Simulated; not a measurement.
## Geometry relaxation of CaPt$_{2}$ (part 1 of 2)

The run: geometry relaxation of CaPt$_{2}$ (Fd-3m, 6 atoms in the cell). Method and program: DFT, PBEsol, PAW with the program's default frozen-core files, scalar-relativistic, no spin polarisation.

The structure derives from a Materials Project entry. It belongs to a series of runs on one base structure; here: reactant 2 relaxed, PAW files. Figures and captions count atoms from 1; the log counts them from 0 in places.

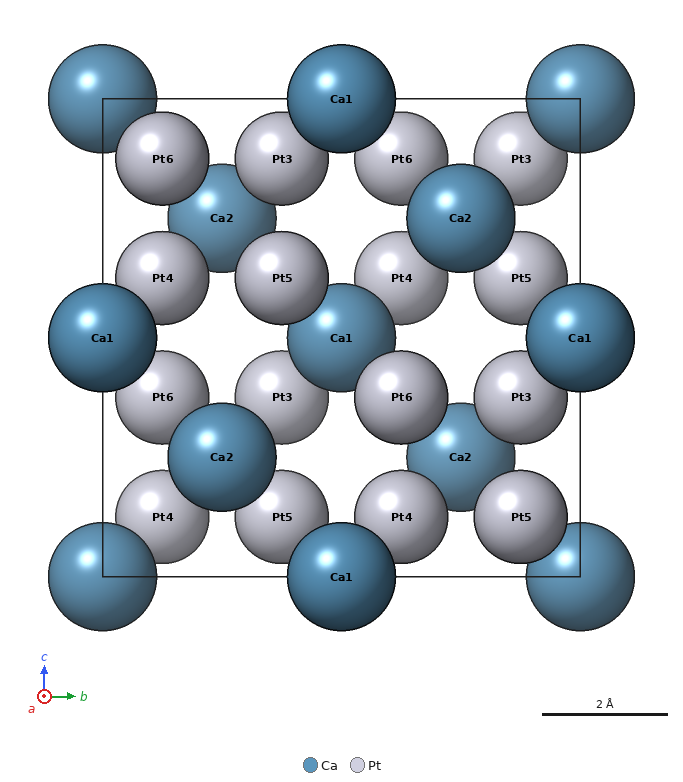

Fig. 1: The input geometry (spheres-only view of the cell 4 times as large as that of the calculation, set on its symmetry axes, along the a axis; atoms are numbered from 1 in the order of the input).

## The input
```yaml
crystal:
  lattice:
    - [0.0, 3.8304843737, 3.8304843737]
    - [3.8304843737, 0.0, 3.8304843737]
    - [3.8304843737, 3.8304843737, 0.0]
  atoms:
    - { symbol: Ca, position: [0.5, 0.5, 0.5] }
    - { symbol: Ca, position: [0.75, 0.75, 0.75] }
    - { symbol: Pt, position: [0.625, 0.125, 0.125] }
    - { symbol: Pt, position: [0.125, 0.125, 0.125] }
    - { symbol: Pt, position: [0.125, 0.125, 0.625] }
    - { symbol: Pt, position: [0.125, 0.625, 0.125] }
kpoints:
  mp_grid: { grid: [8, 8, 8] }
scf:
  occupations: { method: fermi_dirac, width: 0.05 }
hamiltonian:
  xc: pbesol
  pseudopotentials: { kind: paw }
output:
  forces: true
  stress: true
  eigenvalues: true
relax:
  f_tol: 0.005
  max_steps: 50
  cell: {}
```

Hardware: 2 threads of Intel Xeon @ 2.50GHz (Skylake/Cascade Lake), 16 GiB of memory available, shared host.

Command:
```bash
dft run input.yaml --threads 2 --pin off --max-ram 5120MiB --backend cpu --events-out ev --progress --plain --runs-dir out
```

## The program's output
```
Engine: dft, x86_64-unknown-linux-gnu
Pseudopotentials: kind: paw
Pseudopotential: Ca, paw, valence charge 10, recommended cutoff 420 eV (normal), Ca.paw
Pseudopotential: Pt, paw, valence charge 18, recommended cutoff 420 eV (normal), Pt.paw
Functional definition: PBEsol
  exchange = pbesol_x
  correlation = pbesol_c
Crystal: 6 atoms, lattice volume = 112.406 Å³
Basis set: ecut = 420 eV, 2133 PW (Γ), exchange–correlation on 80×80×80 points (8 copies of the dense FFT grid, shifted against one another)
Bands: 56, of which v1, the nominal top of the filled ones, is band 46 counted from 1 (45 counted from 0)
Symmetry: 48 space group operations
Space group: Fd-3m (ITA 227), of the structure as read, at distance tolerance 4.8e-5 Å
k-points: 29 of 512
Non-local potential: Ca, projectors of the file, l = 0: 3, l = 1: 2, l = 2: 2
Non-local potential: Pt, projectors of the file, l = 0: 3, l = 1: 2, l = 2: 2, l = 3: 1
PAW form: soft (Blöchl's): semilocal exchange-correlation on the pseudo side does not see the compensation charge
PAW frozen core: Ca, regenerated for the run's functional, and the local potential with it (the file was generated under x = pbe(κ = 0.804, μ = 0.2195149727645171), c = pbe(β = 0.06672455060314922))
PAW frozen core: Pt, regenerated for the run's functional, and the local potential with it (the file was generated under x = pbe(κ = 0.804, μ = 0.2195149727645171), c = pbe(β = 0.06672455060314922))
PAW one-centre angular grid: Ca, 110 points (default); XC on 64 Gauss nodes
PAW one-centre angular grid: Pt, 590 points (default); XC on 64 Gauss nodes
Initial density: superposition of atomic densities (neutral atoms: chi_scale 0, normalization atom), corrected by the library's trained network
Initial wavefunctions: pseudopotential atomic-orbital guess
Functional: x = pbesol(κ = 0.804, μ = 0.12345679012345678), c = pbesol(β = 0.046)
SCF iter   1: F=—  HF=-53128.254067 eV  |F-HF|=—  |Δ(HF+E_count)|=         —  Δρ=6.44e-3  dr2=4.80e-2  ethr=1.77e-3  ⟨swp⟩=7.4  Hψ=6569  notcnv=0  defer=31
preconditioner: auto → Kerker (q_TF=auto, 2.639 Å⁻¹)  [metal: Δε(μ)=0.026 eV  Ē_g=10.095 eV  σ=0.050 eV  W_gap=0.13  n_scr=26 (ndim 8)  ℏωp=26.2 eV  f_vac=0.000  D(μ)=4.57/eV (n_scr^D=26)]
SCF iter   2: F=—  HF=-53128.246369 eV  |F-HF|=—  |Δ(HF+E_count)|=   7.70e-3  Δρ=4.07e-3  dr2=2.77e-2  ethr=5.21e-5  ⟨swp⟩=1.1  Hψ=1890  notcnv=0  defer=66
SCF iter   3: F=—  HF=-53128.242519 eV  |F-HF|=—  |Δ(HF+E_count)|=   3.85e-3  Δρ=2.04e-3  dr2=5.10e-3  ethr=3.01e-5  ⟨swp⟩=2.0  Hψ=2330  notcnv=0  defer=66
SCF iter   4: F=—  HF=-53128.241456 eV  |F-HF|=—  |Δ(HF+E_count)|=   1.06e-3  Δρ=3.53e-4  dr2=1.64e-4  ethr=5.54e-6  ⟨swp⟩=2.0  Hψ=2082  notcnv=0  defer=66
SCF iter   5: F=—  HF=-53128.241447 eV  |F-HF|=—  |Δ(HF+E_count)|=   9.52e-6  Δρ=2.07e-4  dr2=1.63e-4  ethr=1.78e-7  ⟨swp⟩=2.0  Hψ=2180  notcnv=0  defer=66
SCF iter   6: F=—  HF=-53128.241424 eV  |F-HF|=—  |Δ(HF+E_count)|=   2.34e-5  Δρ=1.05e-4  dr2=3.59e-5  ethr=1.78e-7  ⟨swp⟩=1.1  Hψ=1553  notcnv=0  defer=66
SCF iter   7: F=—  HF=-53128.241416 eV  |F-HF|=—  |Δ(HF+E_count)|=   7.50e-6  Δρ=2.76e-5  dr2=2.07e-6  ethr=3.91e-8  ⟨swp⟩=2.1  Hψ=1960  notcnv=0  defer=66
SCF iter   8: F=-53128.241416 eV  HF=-53128.241416 eV  |F-HF|=2.18e-8  |Δ(HF+E_count)|=   3.88e-7  Δρ=3.28e-6  dr2=2.62e-8  ethr=1.09e-10  ⟨swp⟩=7.9  Hψ=6844  notcnv=0
SCF 1 converged in 8 iterations: F = -53128.241416 eV  dr2 = 2.62e-8
  greatest PAW one-centre occupation: 1.000 electrons in one spin orbital (limit 2), on the Pt atom at site 5 (counted from 0), in its partial waves of l = 0
relax step   1: F+E_penalty+E_count = -53128.24141564 eV  Δ(F+E_penalty+E_count) = +0.000e0 eV  max|allowed force component| = 5.782e-18 eV/Å  Δτ_max = 0.0000 Å  P = -3.249 GPa  Ω = 112.406 Å³  (8 SCF iters, dr2 threshold 1.00e-7 eV, accepted)
Crystal: 6 atoms, lattice volume = 106.614 Å³
Basis set: ecut = 420 eV, 2085 PW (Γ), exchange–correlation on 80×80×80 points (8 copies of the dense FFT grid, shifted against one another)
Initial density: handed on by an earlier stage of this run
Initial wavefunctions: those handed on with the density
iter 1 solved again at ethr=3.72e-4 eV; its pass at ethr=3.10e-3 eV (dr2=3.42e-1 eV) is discarded
SCF iter   1: F=—  HF=-53128.286683 eV  |F-HF|=—  |Δ(HF+E_count)|=         —  Δρ=1.15e-2  dr2=3.46e-1  ethr=3.72e-4  ⟨swp⟩=1.5  Hψ=6679  notcnv=0
preconditioner: auto → Kerker (q_TF=auto, 2.662 Å⁻¹)  [metal: Δε(μ)=0.018 eV  Ē_g=10.262 eV  σ=0.050 eV  W_gap=0.09  n_scr=26 (ndim 8)  ℏωp=26.9 eV  f_vac=0.000  D(μ)=4.90/eV (n_scr^D=50)]
SCF iter   2: F=—  HF=-53128.229199 eV  |F-HF|=—  |Δ(HF+E_count)|=   5.75e-2  Δρ=3.71e-3  dr2=3.89e-2  ethr=3.72e-4  ⟨swp⟩=2.0  Hψ=1988  notcnv=0
SCF iter   3: F=—  HF=-53128.222558 eV  |F-HF|=—  |Δ(HF+E_count)|=   6.64e-3  Δρ=1.96e-3  dr2=7.91e-3  ethr=4.23e-5  ⟨swp⟩=1.9  Hψ=1892  notcnv=0
SCF iter   4: F=—  HF=-53128.220001 eV  |F-HF|=—  |Δ(HF+E_count)|=   2.56e-3  Δρ=4.55e-4  dr2=3.41e-4  ethr=8.60e-6  ⟨swp⟩=2.1  Hψ=2387  notcnv=0
SCF iter   5: F=—  HF=-53128.219962 eV  |F-HF|=—  |Δ(HF+E_count)|=   3.86e-5  Δρ=1.26e-4  dr2=1.87e-5  ethr=3.70e-7  ⟨swp⟩=2.4  Hψ=2432  notcnv=0
SCF iter   6: F=-53128.219959 eV  HF=-53128.219959 eV  |F-HF|=6.59e-8  |Δ(HF+E_count)|=   3.49e-6  Δρ=2.25e-5  dr2=5.00e-7  ethr=6.52e-10  ⟨swp⟩=4.6  Hψ=7374  notcnv=0
SCF 2 converged in 6 iterations: F = -53128.219959 eV  dr2 = 5.00e-7
  greatest PAW one-centre occupation: 1.000 electrons in one spin orbital (limit 2), on the Pt atom at site 4 (counted from 0), in its partial waves of l = 0
relax step   2: F+E_penalty+E_count = -53128.21995893 eV  Δ(F+E_penalty+E_count) = +2.146e-2 eV  max|allowed force component| = 5.917e-17 eV/Å  Δτ_max = 0.0000 Å  P = +4.937 GPa  Ω = 106.614 Å³  energy of the carried Pulay correction = +1.290e-3 eV  (6 SCF iters, dr2 threshold 6.00e-7 eV, rejected (line search))
Crystal: 6 atoms, lattice volume = 110.034 Å³
Basis set: ecut = 420 eV, 2109 PW (Γ), exchange–correlation on 80×80×80 points (8 copies of the dense FFT grid, shifted against one another)
iter 1 solved again at ethr=1.21e-4 eV; its pass at ethr=3.10e-3 eV (dr2=1.11e-1 eV) is discarded
SCF iter   1: F=—  HF=-53128.292368 eV  |F-HF|=—  |Δ(HF+E_count)|=         —  Δρ=6.64e-3  dr2=1.19e-1  ethr=1.21e-4  ⟨swp⟩=1.7  Hψ=6612  notcnv=0
preconditioner: auto → Kerker (q_TF=auto, 2.648 Å⁻¹)  [metal: Δε(μ)=0.001 eV  Ē_g=10.302 eV  σ=0.050 eV  W_gap=0.00  n_scr=26 (ndim 8)  ℏωp=26.5 eV  f_vac=0.000  D(μ)=4.34/eV (n_scr^D=26)]
SCF iter   2: F=—  HF=-53128.272108 eV  |F-HF|=—  |Δ(HF+E_count)|=   2.03e-2  Δρ=2.32e-3  dr2=1.65e-2  ethr=1.21e-4  ⟨swp⟩=2.0  Hψ=2073  notcnv=0
SCF iter   3: F=—  HF=-53128.269060 eV  |F-HF|=—  |Δ(HF+E_count)|=   3.05e-3  Δρ=1.18e-3  dr2=3.17e-3  ethr=1.79e-5  ⟨swp⟩=1.5  Hψ=1784  notcnv=0
SCF iter   4: F=—  HF=-53128.268017 eV  |F-HF|=—  |Δ(HF+E_count)|=   1.04e-3  Δρ=2.78e-4  dr2=1.47e-4  ethr=3.44e-6  ⟨swp⟩=2.1  Hψ=2376  notcnv=0
SCF iter   5: F=—  HF=-53128.268002 eV  |F-HF|=—  |Δ(HF+E_count)|=   1.56e-5  Δρ=7.60e-5  dr2=6.53e-6  ethr=1.60e-7  ⟨swp⟩=2.1  Hψ=2103  notcnv=0
SCF iter   6: F=—  HF=-53128.267995 eV  |F-HF|=—  |Δ(HF+E_count)|=   7.13e-6  Δρ=1.33e-5  dr2=1.72e-7  ethr=7.10e-9  ⟨swp⟩=2.0  Hψ=2257  notcnv=0
SCF iter   7: F=—  HF=-53128.267995 eV  |F-HF|=—  |Δ(HF+E_count)|=   5.88e-8  Δρ=3.40e-6  dr2=1.10e-8  ethr=1.87e-10  ⟨swp⟩=2.5  Hψ=2546  notcnv=0
SCF iter   8: F=—  HF=-53128.267995 eV  |F-HF|=—  |Δ(HF+E_count)|=   4.62e-9  Δρ=9.06e-7  dr2=1.11e-9  ethr=1.20e-11  ⟨swp⟩=2.0  Hψ=2396  notcnv=0
SCF iter   9: F=-53128.267995 eV  HF=-53128.267995 eV  |F-HF|=1.46e-11  |Δ(HF+E_count)|=  3.64e-11  Δρ=1.63e-7  dr2=2.41e-11  ethr=1.00e-12  ⟨swp⟩=2.9  Hψ=6141  notcnv=0
SCF 3 converged in 9 iterations: F = -53128.267995 eV  dr2 = 2.41e-11
relax step   3: F+E_penalty+E_count = -53128.26799486 eV  Δ(F+E_penalty+E_count) = -2.658e-2 eV  max|allowed force component| = 4.857e-17 eV/Å  Δτ_max = 0.0000 Å  P = -0.205 GPa  Ω = 110.034 Å³  energy of the carried Pulay correction = +5.203e-4 eV  (9 SCF iters, accepted)
Crystal: 6 atoms, lattice volume = 109.878 Å³
iter 1 solved again at ethr=2.30e-7 eV; its pass at ethr=3.10e-3 eV (dr2=2.12e-4 eV) is discarded
SCF iter   1: F=—  HF=-53128.268173 eV  |F-HF|=—  |Δ(HF+E_count)|=         —  Δρ=3.02e-4  dr2=2.44e-4  ethr=2.30e-7  ⟨swp⟩=2.5  Hψ=6137  notcnv=0
preconditioner: auto → Kerker (q_TF=auto, 2.649 Å⁻¹)  [metal: Δε(μ)=0.023 eV  Ē_g=10.234 eV  σ=0.050 eV  W_gap=0.11  n_scr=26 (ndim 8)  ℏωp=26.5 eV  f_vac=0.000  D(μ)=4.40/eV (n_scr^D=26)]
SCF iter   2: F=—  HF=-53128.268140 eV  |F-HF|=—  |Δ(HF+E_count)|=   3.33e-5  Δρ=1.01e-4  dr2=3.04e-5  ethr=2.30e-7  ⟨swp⟩=2.1  Hψ=1980  notcnv=0
SCF iter   3: F=—  HF=-53128.268127 eV  |F-HF|=—  |Δ(HF+E_count)|=   1.35e-5  Δρ=5.06e-5  dr2=6.32e-6  ethr=3.31e-8  ⟨swp⟩=1.3  Hψ=1633  notcnv=0
SCF iter   4: F=—  HF=-53128.268124 eV  |F-HF|=—  |Δ(HF+E_count)|=   2.09e-6  Δρ=1.11e-5  dr2=2.55e-7  ethr=6.87e-9  ⟨swp⟩=2.0  Hψ=2175  notcnv=0
SCF iter   5: F=-53128.268124 eV  HF=-53128.268124 eV  |F-HF|=6.77e-10  |Δ(HF+E_count)|=   5.46e-8  Δρ=2.55e-6  dr2=5.40e-9  ethr=1.14e-10  ⟨swp⟩=4.5  Hψ=5270  notcnv=0
SCF 4 converged in 5 iterations: F = -53128.268124 eV  dr2 = 5.40e-9
relax step   4: F+E_penalty+E_count = -53128.26812438 eV  Δ(F+E_penalty+E_count) = -1.295e-4 eV  max|allowed force component| = 3.238e-17 eV/Å  Δτ_max = 0.0000 Å  P = +0.010 GPa  Ω = 109.878 Å³  energy of the carried Pulay correction = +5.548e-4 eV  (5 SCF iters, dr2 threshold 1.05e-7 eV, accepted)
Basis set: ecut = 420 eV, 2109 PW (Γ), exchange–correlation on 72×72×72 points (8 copies of the dense FFT grid, shifted against one another)
Initial wavefunctions: pseudopotential atomic-orbital guess (no wavefunctions were taken with the density)
iter 1 solved again at ethr=5.70e-6 eV; its pass at ethr=3.10e-3 eV (dr2=5.24e-3 eV) is discarded
SCF iter   1: F=—  HF=-53128.267497 eV  |F-HF|=—  |Δ(HF+E_count)|=         —  Δρ=4.21e-5  dr2=3.05e-7  ethr=5.70e-6  ⟨swp⟩=2.4  Hψ=9312  notcnv=0
eigensolver tolerance schedule: the retry pair's looser diagonalisation over-reported the residual by 17205.05 of it (diagonalisation noise at an unbounded share of the residual, at the tolerance the schedule requests for it); recorded, not acted on — ethr = c·dr2/N_el stays at c = 1.0e-1
preconditioner: auto → Kerker (q_TF=auto, 2.649 Å⁻¹)  [metal: Δε(μ)=0.023 eV  Ē_g=10.237 eV  σ=0.050 eV  W_gap=0.11  n_scr=26 (ndim 8)  ℏωp=26.5 eV  f_vac=0.000  D(μ)=4.40/eV (n_scr^D=26)]
SCF iter   2: F=—  HF=-53128.267509 eV  |F-HF|=—  |Δ(HF+E_count)|=   1.18e-5  Δρ=2.76e-5  dr2=1.37e-7  ethr=3.31e-10  ⟨swp⟩=3.1  Hψ=3558  notcnv=0
SCF iter   3: F=—  HF=-53128.267509 eV  |F-HF|=—  |Δ(HF+E_count)|=   1.03e-8  Δρ=8.34e-6  dr2=1.76e-8  ethr=1.49e-10  ⟨swp⟩=2.0  Hψ=2951  notcnv=0
SCF iter   4: F=—  HF=-53128.267509 eV  |F-HF|=—  |Δ(HF+E_count)|=   7.26e-9  Δρ=1.67e-6  dr2=9.60e-10  ethr=1.91e-11  ⟨swp⟩=3.0  Hψ=2953  notcnv=0
SCF iter   5: F=—  HF=-53128.267509 eV  |F-HF|=—  |Δ(HF+E_count)|=  1.53e-10  Δρ=8.74e-7  dr2=2.72e-10  ethr=1.04e-12  ⟨swp⟩=1.0  Hψ=1624  notcnv=0
SCF iter   6: F=-53128.267509 eV  HF=-53128.267509 eV  |F-HF|=1.46e-11  |Δ(HF+E_count)|=  1.16e-10  Δρ=9.72e-8  dr2=1.02e-11  ethr=1.00e-12  ⟨swp⟩=3.0  Hψ=5948  notcnv=0
SCF 5 converged in 6 iterations: F = -53128.267509 eV  dr2 = 1.02e-11
relax step   5: F+E_penalty+E_count = -53128.26750905 eV  Δ(F+E_penalty+E_count) = +6.153e-4 eV  max|allowed force component| = 2.467e-17 eV/Å  Δτ_max = 0.0000 Å  P = +0.015 GPa  Ω = 109.878 Å³  stress off target by 1.51e-2 GPa  SCF on the basis re-selected at this cell (its energy is not comparable with the rows above)  (6 SCF iters)
```

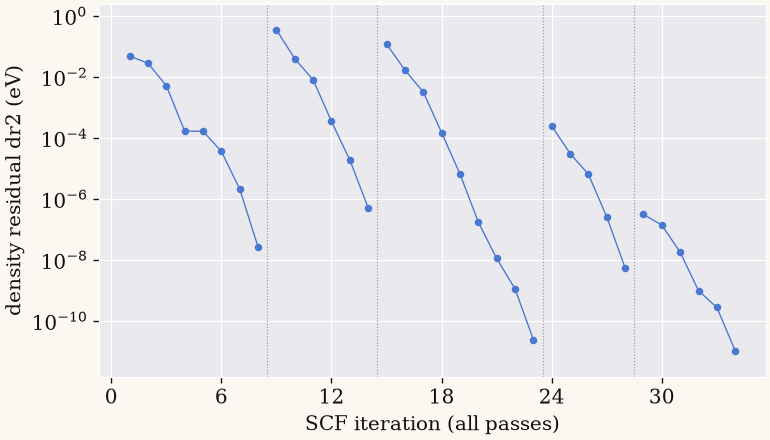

Fig. 2: Convergence of the self-consistent field: density residual dr2 against the SCF iteration. The dotted lines part the SCF passes of the relaxation: geometry steps, rejected trials and re-solves on a re-selected basis. The 5 passes take 5 to 9 iterations each, 34 in all.

The run behind this (6 atoms in its input) took 37 s of wall time on 2 threads of Intel Xeon Platinum 8259CL (Skylake/Cascade Lake). The machine was shared, so the time is rough. The program was a development build.
